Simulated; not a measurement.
**MoTe$_{2}$: single-point calculation**

- system: MoTe$_{2}$ (P2₁/m, 6 atoms in the cell)
- method: DFT PBE, scalar-relativistic, plane waves, PAW, no spin polarisation

The structure derives from a Materials Project entry. Figures and captions count atoms from 1; the log counts them from 0 in places.

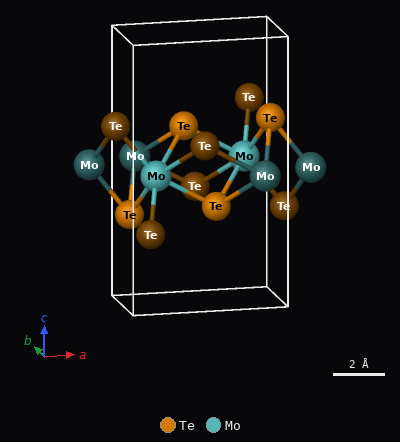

Figure 1. The input geometry (ball-and-stick view of the cell of the calculation, with the vacuum cut short, seen slightly off an axis; neighbours outside the cell are drawn fainter).

Results in brief:

| quantity | value |
| --- | --- |
| outcome | converged |
| space group (tolerance 0.01 Å) | P2₁/m (11) |
| electrons treated | 92 |
| free energy | −37833.3751 eV |
| Fermi energy | −1.335 eV |
| gap on the k-point mesh | none (metallic) |
| pressure | 0.12 GPa |
| largest force (length of the vector) | 0.253 eV/Å |
| hardware | 1 thread of Arm Neoverse V1, 24 GiB of memory available, shared host |
| wall time | 90 s |
| peak memory | 1.2 GiB |

Input:
```yaml
crystal:
  lattice:
    - [6.3616090156, 0.0, 0.0]
    - [0.0, 3.48040306, 0.0]
    - [-0.0857412231, 0.0, 36.1758904685]
  atoms:
    - { symbol: Te, position: [0.07915213, 0.75, 0.44347268] }
    - { symbol: Te, position: [0.92084787, 0.25, 0.55652732] }
    - { symbol: Te, position: [0.5707489, 0.25, 0.45929642] }
    - { symbol: Te, position: [0.4292511, 0.75, 0.54070358] }
    - { symbol: Mo, position: [0.81865244, 0.75, 0.50253463] }
    - { symbol: Mo, position: [0.18134756, 0.25, 0.49746537] }
basis:
  ecutwfc: 420
kpoints:
  mp_grid: { grid: [6, 10, 1] }
hamiltonian:
  xc: pbe
scf:
  occupations: { method: gaussian, width: 0.1 }
output:
  forces: true
  stress: true
  eigenvalues: true
  populations: true
```

Launch command:
```bash
dft run input.yaml --threads 1 --pin off --max-ram 2560MiB --backend cpu --events-out ev --progress --plain --runs-dir out
```

What the program printed:
```
Engine: dft, aarch64-unknown-linux-gnu
Pseudopotentials: kind: paw
Pseudopotential: Te, paw, valence charge 16, recommended cutoff 420 eV (normal), Te.paw
Pseudopotential: Mo, paw, valence charge 14, recommended cutoff 420 eV (normal), Mo.paw
Functional definition: PBE
  parameter kappa = 0.804
  parameter beta = 0.06672455060314922
  exchange = pbe_x(kappa = kappa, mu = beta*pi^2/3)
  correlation = pbe_c(beta = beta)
Crystal: 6 atoms, lattice volume = 800.969 Å³
Basis set: ecut = 420 eV, 15635 PW (Γ), exchange–correlation on 90×48×486 points (8 copies of the dense FFT grid, shifted against one another)
Bands: 56, of which v1, the nominal top of the filled ones, is band 46 counted from 1 (45 counted from 0)
Symmetry: 4 space group operations
Space group: P21/m (ITA 11), of the structure as read, at distance tolerance 9.3e-5 Å
k-points: 24 of 60
Non-local potential: Te, projectors of the file, l = 0: 2, l = 1: 2, l = 2: 2, l = 3: 2
Non-local potential: Mo, projectors of the file, l = 0: 3, l = 1: 2, l = 2: 2, l = 3: 1
PAW form: soft (Blöchl's): semilocal exchange-correlation on the pseudo side does not see the compensation charge
PAW one-centre angular grid: Te, 590 points (default); XC on 64 Gauss nodes
PAW one-centre angular grid: Mo, 590 points (default); XC on 64 Gauss nodes
Initial density: superposition of atomic densities (neutral atoms: chi_scale 0, normalization atom), corrected by the library's trained network
Initial wavefunctions: pseudopotential atomic-orbital guess
Functional: x = pbe(κ = 0.804, μ = 0.2195149727645171), c = pbe(β = 0.06672455060314922)
SCF iter   1: F=—  HF=-37833.376945 eV  |F-HF|=—  |Δ(HF+E_count)|=         —  Δρ=2.60e-3  dr2=1.30e-1  ethr=1.77e-3  ⟨swp⟩=10.8  Hψ=6110  notcnv=0
preconditioner: auto → LDOS  [metal: Δε(μ)=0.052 eV  Ē_g=7.145 eV  σ=0.100 eV  W_gap=0.28  n_scr=72 (ndim 8)  ℏωp=7.9 eV  f_vac=0.785  D(μ)=1.43/eV (n_scr^D=6)  β→1.0]
SCF iter   2: F=—  HF=-37833.448433 eV  |F-HF|=—  |Δ(HF+E_count)|=   7.15e-2  Δρ=4.26e-3  dr2=6.81e-1  ethr=1.41e-4  ⟨swp⟩=4.0  Hψ=3320  notcnv=0  defer=54
SCF iter   3: F=—  HF=-37833.376415 eV  |F-HF|=—  |Δ(HF+E_count)|=   7.20e-2  Δρ=6.66e-4  dr2=1.12e-2  ethr=1.41e-4  ⟨swp⟩=4.0  Hψ=2944  notcnv=0  defer=54
SCF iter   4: F=—  HF=-37833.374952 eV  |F-HF|=—  |Δ(HF+E_count)|=   1.46e-3  Δρ=1.44e-4  dr2=3.81e-4  ethr=1.22e-5  ⟨swp⟩=2.2  Hψ=1800  notcnv=0  defer=54
SCF iter   5: F=—  HF=-37833.374848 eV  |F-HF|=—  |Δ(HF+E_count)|=   1.03e-4  Δρ=3.37e-5  dr2=1.75e-5  ethr=4.14e-7  ⟨swp⟩=2.9  Hψ=2454  notcnv=0  defer=54
SCF iter   6: F=—  HF=-37833.375063 eV  |F-HF|=—  |Δ(HF+E_count)|=   2.14e-4  Δρ=9.69e-6  dr2=1.77e-6  ethr=1.90e-8  ⟨swp⟩=2.8  Hψ=2564  notcnv=0  defer=49
SCF iter   7: F=—  HF=-37833.375063 eV  |F-HF|=—  |Δ(HF+E_count)|=   1.99e-7  Δρ=3.19e-6  dr2=1.04e-7  ethr=1.93e-9  ⟨swp⟩=3.3  Hψ=2663  notcnv=0  defer=49
SCF iter   8: F=-37833.375063 eV  HF=-37833.375063 eV  |F-HF|=4.75e-8  |Δ(HF+E_count)|=   2.75e-7  Δρ=9.15e-7  dr2=6.61e-9  ethr=1.09e-10  ⟨swp⟩=17.7  Hψ=5972  notcnv=0
SCF 1 converged in 8 iterations: F = -37833.375063 eV  dr2 = 6.61e-9
  greatest PAW one-centre occupation: 0.998 electrons in one spin orbital (limit 2), on the Mo atom at site 5 (counted from 0), in its partial waves of l = 0
SCF converged after 8 iterations
Free energy (F): -37833.375063 eV
Harris-Foulkes:  -37833.375063 eV  (|F-HF|=4.75e-8)
Internal energy: -37833.367617 eV  (E = F + TS)
E sigma→0 (E₀):  -37833.371340 eV
Entropy (-TS):   -0.007446 eV (-1.241 meV/atom)
Fermi energy:    -1.335448 eV
--- Per-component energies (eV) ---
  E_band       = -2427.176594
  E_kinetic    = 1605.781602
  E_local      = -157185.609857  (includes V_loc(G=0)·N_el)
  E_nonlocal   = -953.602349
  E_hartree    = 78395.427265
  E_xc         = -864.206380
  E_vxc        = -874.688025  (∫ρ·V_xc dr)
  E_paw        = -25053.491883  (= ΣΔE_a)
  E_vpaw       = -1809.907502  (= ΣTr[D̂ρ^β])
  E_aug_tail   = -0.000655  (compensation charges beyond the density's cutoff)
  E_ewald      = 66222.334639
  E_smearing   = -0.007446  (= −TS)
  E_closure    = -0.000000  (closes the sum)
  Σ components = -37833.375063   (vs F -37833.375063, Δ=0.00e0)
--- Forces (eV/Å), atoms counted from 1 ---
  atom   1  Te     0.00443243     0.00000000    -0.25295244
  atom   2  Te    -0.00443243     0.00000000     0.25295244
  atom   3  Te    -0.05597503     0.00000000    -0.08481913
  atom   4  Te     0.05597503     0.00000000     0.08481913
  atom   5  Mo    -0.00859879     0.00000000     0.05052535
  atom   6  Mo     0.00859879     0.00000000    -0.05052535
  max |Σ_I F_I| component: 1.39e-17 eV/Å
--- Stress (GPa, compression-positive) ---
        0.080303       0.000000       0.029033
        0.000000       0.031352       0.000000
        0.029033       0.000000       0.258723
  P = ⅓ Tr σ = 0.1235 GPa (1.235 kbar)
--- Band table (eV; the first three rows and the last of 24) ---
  k-point 0: bands = ["-62.3951", "-62.3380", "-38.2864", "-38.2794", "-38.2682", "-38.2672", "-38.2368", "-38.2294", "-38.2156", "-38.2011", "-38.1909", "-38.1884", "-38.1247", "-38.1218", "-38.1089", "-38.1066", "-38.0588", "-38.0481", "-38.0090", "-38.0015", "-37.9922", "-37.9881", "-36.6297", "-36.5586", "-36.5193", "-36.4023", "-36.3514", "-36.2102", "-14.1617", "-13.2078", "-12.3998", "-12.1844", "-6.9497", "-6.2976", "-5.9847", "-5.2704", "-4.0710", "-3.8196", "-3.7081", "-3.3013", "-3.0297", "-2.6607", "-2.3199", "-1.9691", "-1.6797", "-1.2080", "-0.7358", "-0.3058", "0.3327", "0.7460", "0.8725", "1.8846", "2.0163", "2.0278", "2.5244", "2.8182"]
  k-point 1: bands = ["-62.3932", "-62.3388", "-38.2844", "-38.2772", "-38.2686", "-38.2682", "-38.2376", "-38.2305", "-38.2151", "-38.2013", "-38.1910", "-38.1886", "-38.1226", "-38.1198", "-38.1099", "-38.1077", "-38.0592", "-38.0491", "-38.0089", "-38.0016", "-37.9919", "-37.9879", "-36.6283", "-36.5713", "-36.5134", "-36.4127", "-36.3456", "-36.2110", "-14.0507", "-13.1376", "-12.3490", "-12.1133", "-6.8358", "-6.1747", "-5.9422", "-5.2234", "-4.1816", "-4.0068", "-3.8205", "-3.4477", "-3.0474", "-2.6447", "-2.3848", "-2.1812", "-1.7079", "-1.3461", "-1.3075", "-0.0593", "0.5157", "0.5569", "0.7185", "1.2458", "1.5604", "1.9492", "2.7082", "2.9604"]
  k-point 2: bands = ["-62.3878", "-62.3415", "-38.2802", "-38.2721", "-38.2704", "-38.2689", "-38.2397", "-38.2333", "-38.2136", "-38.2019", "-38.1912", "-38.1891", "-38.1171", "-38.1149", "-38.1120", "-38.1100", "-38.0603", "-38.0518", "-38.0086", "-38.0021", "-37.9911", "-37.9875", "-36.6285", "-36.6019", "-36.4987", "-36.4320", "-36.3337", "-36.2159", "-13.7282", "-12.9383", "-12.2140", "-11.9268", "-6.5280", "-5.9776", "-5.7265", "-5.1472", "-4.6218", "-4.3485", "-4.0442", "-3.9418", "-3.1273", "-2.9449", "-2.8596", "-2.4264", "-2.0769", "-1.7022", "-1.3543", "-0.2526", "0.4064", "0.5354", "0.6839", "0.7137", "1.4242", "1.8862", "3.0556", "3.3405"]
  k-point 23: bands = ["-62.3611", "-62.3611", "-38.2792", "-38.2792", "-38.2582", "-38.2582", "-38.2433", "-38.2433", "-38.2072", "-38.2072", "-38.1904", "-38.1904", "-38.1171", "-38.1171", "-38.1010", "-38.1010", "-38.0608", "-38.0608", "-38.0049", "-38.0049", "-37.9875", "-37.9875", "-36.6754", "-36.6754", "-36.4489", "-36.4489", "-36.2686", "-36.2686", "-12.2254", "-12.2254", "-11.8106", "-11.8106", "-7.0523", "-7.0523", "-6.0127", "-6.0127", "-4.6770", "-4.6770", "-3.7456", "-3.7456", "-3.6520", "-3.6520", "-3.0869", "-3.0869", "-2.2259", "-2.2259", "-0.2778", "-0.2778", "0.5187", "0.5187", "0.9304", "0.9304", "2.0549", "2.0549", "3.1805", "3.1805"]
--- Löwdin populations: 6 sites ---
  site symbol       q [e]
     0     Te     15.8596
     1     Te     15.8596
     2     Te     15.9550
     3     Te     15.9550
     4     Mo     13.9955
     5     Mo     13.9955
  spilling = 0.004128 (of n_electrons = 92.000000)
```

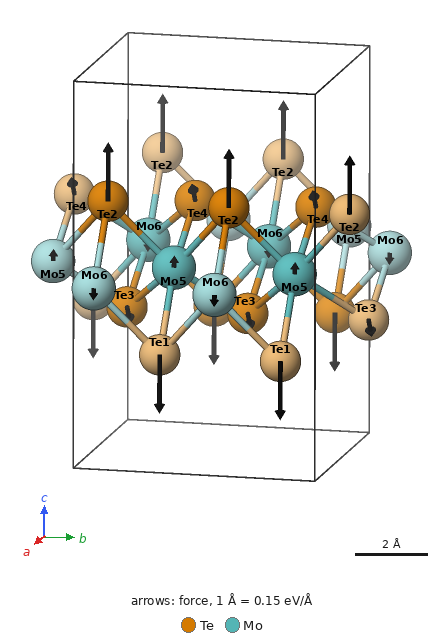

Figure 2. Forces on the atoms as black arrows (ball-and-stick view of the 1 × 2 repeat of the cell, with the vacuum cut short, seen slightly off an axis; neighbours outside the cell are drawn fainter; atoms are numbered from 1 in the order of the input). The largest act on Te1, Te2 (0.25 eV/Å); Te3, Te4 (0.10 eV/Å). The geometry is not a stationary point of this energy.
